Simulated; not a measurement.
# C11H13FZr: one molecule under many settings

Aim: run C11H13FZr under a spread of inputs, and see what each costs and gives.

The runs use an electronic-structure code, Gaussian basis; the settings change from run to run.

### Step 1. The relaxed structure

The geometry comes from an earlier relaxation with PBE0-D4 in a triple-zeta def2 set; it is a stationary point, not always the lowest conformer. Zr takes a core potential in def2 sets; no spin-orbit term is included.

26 atoms, charge 0, spin multiplicity 1.

Atoms are counted from 1 here; the program's logs count them from 0.

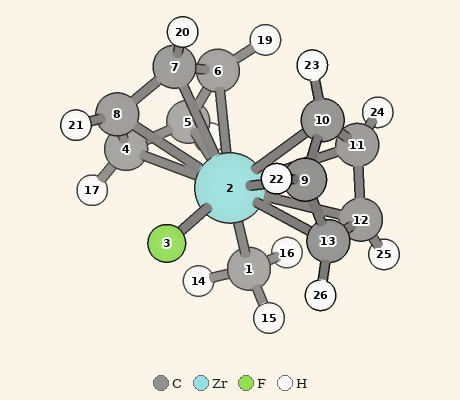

The geometry (carbon grey, zirconium light teal, fluorine green, hydrogen white); atoms are numbered from 1 in the order of the file.

### Step 2. PBEsol/ANO-RCC-VTZP

Options: a grid of angular degree 23.

in.yaml reads:

```yaml
crystal:
  periodic: [false, false, false]
  atoms:
    - {symbol: C, position_ang: [-1.372278, -1.892961, -0.069290]}
    - {symbol: Zr, position_ang: [-0.015378, -0.160422, 0.487852]}
    - {symbol: F, position_ang: [0.132853, -0.485137, 2.395409]}
    - {symbol: C, position_ang: [-2.203045, 1.098822, 0.820624]}
    - {symbol: C, position_ang: [-2.004139, 1.015716, -0.577369]}
    - {symbol: C, position_ang: [-0.864818, 1.772905, -0.898493]}
    - {symbol: C, position_ang: [-0.347871, 2.315623, 0.304165]}
    - {symbol: C, position_ang: [-1.194106, 1.913824, 1.358240]}
    - {symbol: C, position_ang: [2.505257, -0.319742, 0.535962]}
    - {symbol: C, position_ang: [2.176324, 0.462014, -0.589765]}
    - {symbol: C, position_ang: [1.512236, -0.370778, -1.519229]}
    - {symbol: C, position_ang: [1.431692, -1.662979, -0.963642]}
    - {symbol: C, position_ang: [2.040244, -1.629712, 0.308033]}
    - {symbol: H, position_ang: [-2.332543, -1.785789, 0.445727]}
    - {symbol: H, position_ang: [-0.911836, -2.826341, 0.273136]}
    - {symbol: H, position_ang: [-1.581672, -2.002067, -1.137841]}
    - {symbol: H, position_ang: [-2.979603, 0.599601, 1.380709]}
    - {symbol: H, position_ang: [-2.616176, 0.459823, -1.270811]}
    - {symbol: H, position_ang: [-0.453226, 1.916720, -1.886098]}
    - {symbol: H, position_ang: [0.517578, 2.955190, 0.394563]}
    - {symbol: H, position_ang: [-1.048939, 2.133075, 2.405407]}
    - {symbol: H, position_ang: [2.988473, 0.032353, 1.435625]}
    - {symbol: H, position_ang: [2.404323, 1.508704, -0.724288]}
    - {symbol: H, position_ang: [1.137360, -0.072663, -2.487169]}
    - {symbol: H, position_ang: [0.976125, -2.523802, -1.426819]}
    - {symbol: H, position_ang: [2.103177, -2.451957, 1.005383]}
basis:
  gaussian: {orbitals: ANO-RCC-VTZP, final_grid: {core_spheres: 8, valence_spheres: 7, degree: 23}}
hamiltonian: {xc: {name: PBEsol}}
```

The run is started by

```
$ dft run in.yaml --threads 11 --pin off --events-out ev --progress --plain --max-ram 174080MiB --backend cuda --devices 0, --max-vram 75GiB
```

The program printed:

```text
Functional definition: PBEsol
  name "PBEsol"
  cite "Perdew et al., Phys. Rev. Lett. 100, 136406 (2008) doi:10.1103/PhysRevLett.100.136406"
  cite "Perdew, Burke & Ernzerhof, Phys. Rev. Lett. 77, 3865 (1996) doi:10.1103/PhysRevLett.77.3865"
  parent pbesol
  exchange = pbesol_x
  correlation = pbesol_c
3830 factors; their error is unknown
mean field evaluation 1: about -112088.4994 eV, gradient 1.3e2 eV
mean field evaluation 2: about -111938.6952 eV, gradient 2.9e2 eV
mean field evaluation 4: about -112122.0969 eV, gradient 4.2e1 eV
mean field evaluation 8: about -112126.1592 eV, gradient 8.1e-1 eV
mean field evaluation 16: about -112126.0454 eV, gradient 6.7e-3 eV
mean field -112126.04538503 eV, -4120.5561661364 hartree, gradient 4.5e-5 eV, S^2 0.000000; 0 other end points of the search recorded, 0 dependent functions left out
reference -112126.04548166 eV, -4120.5561696878 hartree; 64, 64 occupied and 546, 546 virtual orbitals, 3830 factors
Total energy: -112126.04548166 eV, -4120.5561696878 hartree
Relativity: scalar
```

Run time: 11 s. Hardware: 1 × H100 with 11 threads of AMD EPYC 7R13, shared host; peak host memory 1.9 GiB.

### Step 3. BHLYP/cc-pVTZ-DK

Options: high accuracy.

in.yaml, as its differences from that of step 2:

```diff
@@ -30,3 +30,5 @@
 basis:
-  gaussian: {orbitals: ANO-RCC-VTZP, final_grid: {core_spheres: 8, valence_spheres: 7, degree: 23}}
-hamiltonian: {xc: {name: PBEsol}}
+  gaussian: {orbitals: cc-pVTZ-DK}
+hamiltonian: {xc: {name: BHLYP}}
+accuracy: high
+output: {forces: true}
```

The command is unchanged.

The program printed:

```text
Functional definition: BHLYP
  name "BHLYP"
  cite "Becke, J. Chem. Phys. 98, 1372 (1993) doi:10.1063/1.464304"
  cite "Becke, Phys. Rev. A 38, 3098 (1988) doi:10.1103/PhysRevA.38.3098"
  cite "Lee, Yang & Parr, Phys. Rev. B 37, 785 (1988) doi:10.1103/PhysRevB.37.785"
  parameter a = 0.5
  exchange = (1 - a)*b88_x + a*exact_x
  correlation = lyp_c
11242 factors; integrals over basis functions are off by at most 9.2e-8 eV
mean field evaluation 1: about -112239.7920 eV, gradient 9.2e1 eV
mean field evaluation 2: about -112236.4142 eV, gradient 1.0e2 eV
mean field evaluation 4: about -112258.4361 eV, gradient 6.7e0 eV
mean field evaluation 8: about -112258.8291 eV, gradient 4.6e-1 eV
mean field evaluation 16: about -112258.8296 eV, gradient 1.5e-4 eV
mean field -112258.82956817 eV, -4125.4358948625 hartree, gradient 1.6e-8 eV, S^2 0.000000; 0 other end points of the search recorded, 0 dependent functions left out
the calculation of the forces begins
reference -112258.82961409 eV, -4125.4358965502 hartree; 64, 64 occupied and 555, 555 virtual orbitals, 11242 factors
Total energy: -112258.82961409 eV, -4125.4358965502 hartree
Relativity: scalar
Atom 0 at    -1.372278    -1.892961    -0.069290 Å, force    -0.237038    -0.323572    -0.005643 eV/Å
Atom 1 at    -0.015378    -0.160422     0.487852 Å, force    -0.104714    -0.187144     0.168863 eV/Å
Atom 2 at     0.132853    -0.485137     2.395409 Å, force    -0.009384    -0.001902    -0.014859 eV/Å
Atom 3 at    -2.203045     1.098822     0.820624 Å, force     0.002854     0.084189     0.014197 eV/Å
Atom 4 at    -2.004139     1.015716    -0.577369 Å, force    -0.005334     0.143114    -0.010444 eV/Å
Atom 5 at    -0.864818     1.772905    -0.898493 Å, force    -0.115659     0.053462     0.014582 eV/Å
Atom 6 at    -0.347871     2.315623     0.304165 Å, force    -0.091206     0.085475     0.023720 eV/Å
Atom 7 at    -1.194106     1.913824     1.358240 Å, force    -0.049662     0.044130    -0.048830 eV/Å
Atom 8 at     2.505257    -0.319742     0.535962 Å, force     0.048573    -0.005918    -0.069322 eV/Å
Atom 9 at     2.176324     0.462014    -0.589765 Å, force     0.121275    -0.071069    -0.011466 eV/Å
Atom 10 at     1.512236    -0.370778    -1.519229 Å, force     0.081105    -0.055908     0.000025 eV/Å
Atom 11 at     1.431692    -1.662979    -0.963642 Å, force     0.153260     0.013896    -0.028333 eV/Å
Atom 12 at     2.040244    -1.629712     0.308033 Å, force     0.041552     0.005795    -0.051203 eV/Å
Atom 13 at    -2.332543    -1.785789     0.445727 Å, force     0.260075    -0.073276    -0.153256 eV/Å
Atom 14 at    -0.911836    -2.826341     0.273136 Å, force    -0.167405     0.236651    -0.100700 eV/Å
Atom 15 at    -1.581672    -2.002067    -1.137841 Å, force     0.048843     0.017824     0.295374 eV/Å
Atom 16 at    -2.979603     0.599601     1.380709 Å, force     0.264029     0.175139    -0.193037 eV/Å
Atom 17 at    -2.616176     0.459823    -1.270811 Å, force     0.211299     0.196979     0.238719 eV/Å
Atom 18 at    -0.453226     1.916720    -1.886098 Å, force    -0.154523    -0.041529     0.338723 eV/Å
Atom 19 at     0.517578     2.955190     0.394563 Å, force    -0.305996    -0.208157    -0.031285 eV/Å
Atom 20 at    -1.048939     2.133075     2.405407 Å, force    -0.054607    -0.071907    -0.358242 eV/Å
Atom 21 at     2.988473     0.032353     1.435625 Å, force    -0.156759    -0.124076    -0.309169 eV/Å
Atom 22 at     2.404323     1.508704    -0.724288 Å, force    -0.067859    -0.366468     0.042769 eV/Å
Atom 23 at     1.137360    -0.072663    -2.487169 Å, force     0.141612    -0.108887     0.326349 eV/Å
Atom 24 at     0.976125    -2.523802    -1.426819 Å, force     0.162332     0.304508     0.164626 eV/Å
Atom 25 at     2.103177    -2.451957     1.005383 Å, force    -0.016662     0.278652    -0.242158 eV/Å
Dipole moment:     0.159468     0.340874    -0.425575 e Å
```

It took 24 s on 1 × H100 with 11 threads of AMD EPYC 7R13, shared host; peak host memory 3.7 GiB.

Largest force 0.401 eV/Å, dipole 2.73 D.

### Step 4. PBE0-DH/ANO-RCC-VTZP

Set apart from the defaults: coordinates scaled by 0.92, a grid of angular degree 11, the search for lower states set to off.

in.yaml reads:

```yaml
crystal:
  periodic: [false, false, false]
  atoms:
    - {symbol: C, position_ang: [-1.262496, -1.741524, -0.063747]}
    - {symbol: Zr, position_ang: [-0.014148, -0.147588, 0.448824]}
    - {symbol: F, position_ang: [0.122225, -0.446326, 2.203776]}
    - {symbol: C, position_ang: [-2.026801, 1.010916, 0.754975]}
    - {symbol: C, position_ang: [-1.843808, 0.934459, -0.531180]}
    - {symbol: C, position_ang: [-0.795632, 1.631073, -0.826614]}
    - {symbol: C, position_ang: [-0.320042, 2.130374, 0.279832]}
    - {symbol: C, position_ang: [-1.098577, 1.760718, 1.249580]}
    - {symbol: C, position_ang: [2.304837, -0.294163, 0.493085]}
    - {symbol: C, position_ang: [2.002218, 0.425053, -0.542583]}
    - {symbol: C, position_ang: [1.391257, -0.341116, -1.397691]}
    - {symbol: C, position_ang: [1.317157, -1.529941, -0.886551]}
    - {symbol: C, position_ang: [1.877024, -1.499335, 0.283391]}
    - {symbol: H, position_ang: [-2.145940, -1.642926, 0.410069]}
    - {symbol: H, position_ang: [-0.838889, -2.600234, 0.251285]}
    - {symbol: H, position_ang: [-1.455138, -1.841901, -1.046813]}
    - {symbol: H, position_ang: [-2.741235, 0.551633, 1.270253]}
    - {symbol: H, position_ang: [-2.406882, 0.423037, -1.169146]}
    - {symbol: H, position_ang: [-0.416968, 1.763383, -1.735210]}
    - {symbol: H, position_ang: [0.476172, 2.718775, 0.362998]}
    - {symbol: H, position_ang: [-0.965024, 1.962429, 2.212974]}
    - {symbol: H, position_ang: [2.749395, 0.029765, 1.320775]}
    - {symbol: H, position_ang: [2.211977, 1.388007, -0.666345]}
    - {symbol: H, position_ang: [1.046371, -0.066850, -2.288196]}
    - {symbol: H, position_ang: [0.898035, -2.321898, -1.312673]}
    - {symbol: H, position_ang: [1.934923, -2.255801, 0.924952]}
basis:
  gaussian: {orbitals: ANO-RCC-VTZP, final_grid: {core_spheres: 5, valence_spheres: 4, degree: 11}}
hamiltonian: {xc: {name: PBE0-DH}}
scf: {lower_state_search: off}
```

The command is unchanged.

The program printed:

```text
Functional definition: PBE0-DH
  name "PBE0-DH"
  cite "Brémond & Adamo, J. Chem. Phys. 135, 024106 (2011) doi:10.1063/1.3604569"
  cite "Perdew, Burke & Ernzerhof, Phys. Rev. Lett. 77, 3865 (1996) doi:10.1103/PhysRevLett.77.3865"
  parameter a = 1/2
  parameter c = 1/8
  exchange = (1 - a)*pbe_x + a*exact_x
  correlation = (1 - c)*pbe_c + c*(mp2_os + mp2_ss)
these checks for a lower state are left out or cut short: stability, starts, cluster_reference, orbital_swaps, neighbouring_geometries, increment
3629 factors; integrals over basis functions are off by at most 1.1e-3 eV
mean field evaluation 1: about -112200.1713 eV, gradient 1.1e2 eV
mean field evaluation 2: about -112201.5746 eV, gradient 1.0e2 eV
mean field evaluation 4: about -112223.6645 eV, gradient 8.6e0 eV
mean field evaluation 8: about -112223.8447 eV, gradient 1.4e0 eV
mean field evaluation 16: about -112223.8486 eV, gradient 9.7e-4 eV
mean field -112223.84862264 eV, -4124.1503688255 hartree, gradient 6.7e-6 eV, S^2 0.000000; 0 other end points of the search recorded, 0 dependent functions left out
26 core orbitals not correlated: weight in the atoms' cores, before any rotation towards them, 1.000 or more for the frozen orbitals, at most 0.000 for the correlated occupied ones
reference -112223.84866419 eV, -4124.1503703522 hartree; 38, 38 occupied and 546, 546 virtual orbitals, 3629 factors
second order -82.97246100 eV of doubles, -0.00000000 eV of singles
Total energy: -112234.22022181 eV, -4124.5315180648 hartree
Relativity: scalar
Checks for a lower state left out: stability, starts, cluster_reference, orbital_swaps, neighbouring_geometries, increment
```

Wall time 19 s (1 × H100 with 11 threads of AMD EPYC 7R13, shared host); peak host memory 6.5 GiB.

### Step 5. r2SCAN50/STO-3G

This run has D4 dispersion, high accuracy.

in.yaml reads:

```yaml
crystal:
  periodic: [false, false, false]
  atoms:
    - {symbol: C, position_ang: [-1.372278, -1.892961, -0.069290]}
    - {symbol: Zr, position_ang: [-0.015378, -0.160422, 0.487852]}
    - {symbol: F, position_ang: [0.132853, -0.485137, 2.395409]}
    - {symbol: C, position_ang: [-2.203045, 1.098822, 0.820624]}
    - {symbol: C, position_ang: [-2.004139, 1.015716, -0.577369]}
    - {symbol: C, position_ang: [-0.864818, 1.772905, -0.898493]}
    - {symbol: C, position_ang: [-0.347871, 2.315623, 0.304165]}
    - {symbol: C, position_ang: [-1.194106, 1.913824, 1.358240]}
    - {symbol: C, position_ang: [2.505257, -0.319742, 0.535962]}
    - {symbol: C, position_ang: [2.176324, 0.462014, -0.589765]}
    - {symbol: C, position_ang: [1.512236, -0.370778, -1.519229]}
    - {symbol: C, position_ang: [1.431692, -1.662979, -0.963642]}
    - {symbol: C, position_ang: [2.040244, -1.629712, 0.308033]}
    - {symbol: H, position_ang: [-2.332543, -1.785789, 0.445727]}
    - {symbol: H, position_ang: [-0.911836, -2.826341, 0.273136]}
    - {symbol: H, position_ang: [-1.581672, -2.002067, -1.137841]}
    - {symbol: H, position_ang: [-2.979603, 0.599601, 1.380709]}
    - {symbol: H, position_ang: [-2.616176, 0.459823, -1.270811]}
    - {symbol: H, position_ang: [-0.453226, 1.916720, -1.886098]}
    - {symbol: H, position_ang: [0.517578, 2.955190, 0.394563]}
    - {symbol: H, position_ang: [-1.048939, 2.133075, 2.405407]}
    - {symbol: H, position_ang: [2.988473, 0.032353, 1.435625]}
    - {symbol: H, position_ang: [2.404323, 1.508704, -0.724288]}
    - {symbol: H, position_ang: [1.137360, -0.072663, -2.487169]}
    - {symbol: H, position_ang: [0.976125, -2.523802, -1.426819]}
    - {symbol: H, position_ang: [2.103177, -2.451957, 1.005383]}
basis:
  gaussian: {orbitals: STO-3G}
hamiltonian: {xc: {name: r2SCAN50}, dispersion: d4}
accuracy: high
output: {forces: true}
```

The run is started by

```
$ dft run in.yaml --threads 11 --pin off --events-out ev --progress --plain --max-ram 174080MiB --backend cpu
```

The program printed:

```text
Functional definition: r2SCAN50
  name "r2SCAN50"
  cite "Bursch, Neugebauer, Ehlert & Grimme, J. Chem. Phys. 156, 134105 (2022) doi:10.1063/5.0086040"
  cite "Furness, Kaplan, Ning, Perdew & Sun, J. Phys. Chem. Lett. 11, 8208 (2020) doi:10.1021/acs.jpclett.0c02405"
  cite "Furness, Kaplan, Ning, Perdew & Sun, J. Phys. Chem. Lett. 11, 9248 (2020) doi:10.1021/acs.jpclett.0c03077"
  parent r2scan
  parameter a = 0.5
  parameter k0 = 0.174
  parameter k1 = 0.065
  parameter a1 = 4.9479
  exchange = (1 - a)*r2scan_x(k0 = k0, k1 = k1, a1 = a1) + a*exact_x
  correlation = r2scan_c
2605 factors; integrals over basis functions are off by at most 4.1e-9 eV
mean field evaluation 1: about -109531.7929 eV, gradient 2.2e1 eV
mean field evaluation 2: about -109531.7377 eV, gradient 2.7e1 eV
mean field evaluation 4: about -109533.8042 eV, gradient 2.0e0 eV
mean field evaluation 8: about -109533.8998 eV, gradient 6.2e-2 eV
mean field evaluation 16: about -109533.8998 eV, gradient 2.3e-5 eV
mean field -109533.89978108 eV, -4025.2965722109 hartree, gradient 2.1e-8 eV, S^2 0.000000; 0 other end points of the search recorded, 0 dependent functions left out
the calculation of the forces begins
reference -109533.89978152 eV, -4025.2965722270 hartree; 64, 64 occupied and 36, 36 virtual orbitals, 2605 factors
Total energy: -109534.20827337 eV, -4025.3079090932 hartree
Atom 0 at    -1.372278    -1.892961    -0.069290 Å, force    -0.064373    -0.167413     0.202057 eV/Å
Atom 1 at    -0.015378    -0.160422     0.487852 Å, force     0.791014     0.749583     1.317963 eV/Å
Atom 2 at     0.132853    -0.485137     2.395409 Å, force    -0.282753     0.400550    -2.798616 eV/Å
Atom 3 at    -2.203045     1.098822     0.820624 Å, force     0.158067    -0.570700     0.233651 eV/Å
Atom 4 at    -2.004139     1.015716    -0.577369 Å, force     0.179870    -0.455233    -0.079056 eV/Å
Atom 5 at    -0.864818     1.772905    -0.898493 Å, force     0.324549    -0.343409    -0.149816 eV/Å
Atom 6 at    -0.347871     2.315623     0.304165 Å, force     0.611944    -0.324328     0.050413 eV/Å
Atom 7 at    -1.194106     1.913824     1.358240 Å, force     0.255012    -0.356161     0.330651 eV/Å
Atom 8 at     2.505257    -0.319742     0.535962 Å, force    -0.321118     0.133010     0.505787 eV/Å
Atom 9 at     2.176324     0.462014    -0.589765 Å, force    -0.475020     0.391122     0.125898 eV/Å
Atom 10 at     1.512236    -0.370778    -1.519229 Å, force    -0.487461     0.171666    -0.005958 eV/Å
Atom 11 at     1.431692    -1.662979    -0.963642 Å, force    -0.507943    -0.008068     0.083682 eV/Å
Atom 12 at     2.040244    -1.629712     0.308033 Å, force    -0.445629    -0.043848     0.445017 eV/Å
Atom 13 at    -2.332543    -1.785789     0.445727 Å, force     0.278637    -0.123246    -0.178128 eV/Å
Atom 14 at    -0.911836    -2.826341     0.273136 Å, force    -0.240862     0.242362    -0.122488 eV/Å
Atom 15 at    -1.581672    -2.002067    -1.137841 Å, force     0.106448     0.095338     0.306166 eV/Å
Atom 16 at    -2.979603     0.599601     1.380709 Å, force    -0.150048     0.031201     0.029057 eV/Å
Atom 17 at    -2.616176     0.459823    -1.270811 Å, force    -0.124273    -0.013286    -0.098601 eV/Å
Atom 18 at    -0.453226     1.916720    -1.886098 Å, force     0.003881     0.067995    -0.090257 eV/Å
Atom 19 at     0.517578     2.955190     0.394563 Å, force     0.028079     0.123296    -0.012077 eV/Å
Atom 20 at    -1.048939     2.133075     2.405407 Å, force    -0.058518     0.156366     0.117309 eV/Å
Atom 21 at     2.988473     0.032353     1.435625 Å, force     0.176941     0.018633     0.032988 eV/Å
Atom 22 at     2.404323     1.508704    -0.724288 Å, force     0.080215     0.088714    -0.045908 eV/Å
Atom 23 at     1.137360    -0.072663    -2.487169 Å, force     0.041255     0.009460    -0.099558 eV/Å
Atom 24 at     0.976125    -2.523802    -1.426819 Å, force    -0.001396    -0.148160    -0.097176 eV/Å
Atom 25 at     2.103177    -2.451957     1.005383 Å, force     0.123482    -0.125446    -0.003002 eV/Å
Dipole moment:     0.177580     0.294336    -0.166956 e Å
```

Run time: 8.5 s. Hardware: 11 threads of AMD EPYC 7R13, shared host; peak memory 1 GiB.

Largest force 2.841 eV/Å, dipole 1.84 D.

### Step 6. B97M-V/ANO-RCC-VTZP

Set apart from the defaults: relativity set to none, high accuracy.

in.yaml, as its differences from that of step 5:

```diff
@@ -30,5 +30,4 @@
 basis:
-  gaussian: {orbitals: STO-3G}
-hamiltonian: {xc: {name: r2SCAN50}, dispersion: d4}
+  gaussian: {orbitals: ANO-RCC-VTZP}
+hamiltonian: {xc: {name: B97M-V}, pseudopotentials: {relativity: none}}
 accuracy: high
-output: {forces: true}
```

The run is started by

```
$ dft run in.yaml --threads 11 --pin off --events-out ev --progress --plain --max-ram 174080MiB --backend cuda --devices 0, --max-vram 75GiB
```

The program printed:

```text
Functional definition: B97M-V
  name "B97M-V"
  cite "Mardirossian & Head-Gordon, J. Chem. Phys. 142, 074111 (2015) doi:10.1063/1.4907719"
  cite "Becke, J. Chem. Phys. 107, 8554 (1997) doi:10.1063/1.475007"
  cite "Vydrov & Van Voorhis, J. Chem. Phys. 133, 244103 (2010) doi:10.1063/1.3521275"
  # Of w^i u^j: cxij and so on, Table III.
  parameter cx00 = 1.000
  parameter cx01 = 1.308
  parameter cx02 = 1.901
  parameter cx10 = 0.416
  parameter cx11 = 3.070
  parameter css00 = 1.000
  parameter css02 = -1.855
  parameter css10 = -5.668
  parameter css32 = -20.497
  parameter css42 = -20.364
  parameter cos00 = 1.000
  parameter cos01 = 1.573
  parameter cos03 = -6.298
  parameter cos10 = 2.535
  parameter cos32 = -6.427
  parameter b = 6.0
  parameter c = 0.01
  gx(w, u) = cx00 + cx01*u + cx02*u^2 + (cx10 + cx11*u)*w
  gss(w, u) = css00 + css02*u^2 + css10*w + (css32*w^3 + css42*w^4)*u^2
  gos(w, u) = cos00 + cos01*u + cos03*u^3 + cos10*w + cos32*w^3*u^2
  exchange = spin_sum(e_x_unif_s*gx(b97_w, b97_u_x))
  correlation = spin_sum(e_c_pw_mod_same_spin*gss(b97_w, b97_u_same))
      + integral(e_c_pw_mod_opposite_spin*gos(b97_w_opposite, b97_u_opposite)) + vv10(b, c)
11576 factors; integrals over basis functions are off by at most 4.7e-9 eV
mean field evaluation 1: about -109390.9015 eV, gradient 1.1e2 eV
mean field evaluation 2: about -109280.6022 eV, gradient 2.6e2 eV
mean field evaluation 4: about -109418.6571 eV, gradient 3.1e1 eV
mean field evaluation 8: about -109420.8340 eV, gradient 4.9e-1 eV
mean field evaluation 16: about -109420.8419 eV, gradient 2.3e-3 eV
mean field -109420.84194605 eV, -4021.1417734067 hartree, gradient 2.4e-8 eV, S^2 0.000000; 0 other end points of the search recorded, 0 dependent functions left out
reference -109420.84196598 eV, -4021.1417741392 hartree; 64, 64 occupied and 546, 546 virtual orbitals, 11576 factors
WARN: the results are in doubt because the basis set is contracted for relativity, which is off
Total energy: -109420.84196598 eV, -4021.1417741392 hartree
In doubt: the basis set is contracted for relativity, which is off
```

Wall time 84 s (1 × H100 with 11 threads of AMD EPYC 7R13, shared host); peak host memory 4.5 GiB.

(Part 1 of 2 ends here.)
